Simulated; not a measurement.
# Heat capacity of SnAs from its phonons

SnAs (space group Fm3̄m, No. 225), with a = 5.670 Å. The phonons behind the curve were computed with LDA from force constants that density-functional perturbation theory gave on 4 × 4 × 4 wavevectors, at the computed lattice constants.

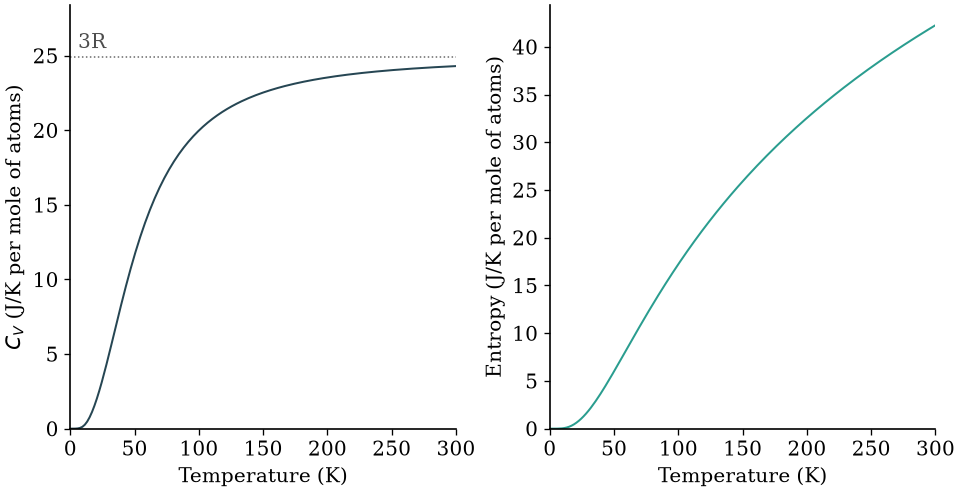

At 300 K the heat capacity is 24.3 J/K per mole of atoms, 97 % of the classical 3R = 24.9. Half of 3R is reached at 53 K and 90 % at 147 K. The highest phonon frequency is 164 cm⁻¹, which corresponds to 237 K: far below that temperature the stiffest modes are hardly excited. The vibrational entropy at 300 K is 42.3 J/K per mole of atoms. All of this is harmonic, at constant volume.

Cost of the run (DFPT phonons, LDA, SnAs, 2 atoms, k-mesh 16×16×16, cutoff 420 eV, q-mesh 4×4×4): 23 min of wall time on 4 threads of Arm Neoverse V1, shared host.
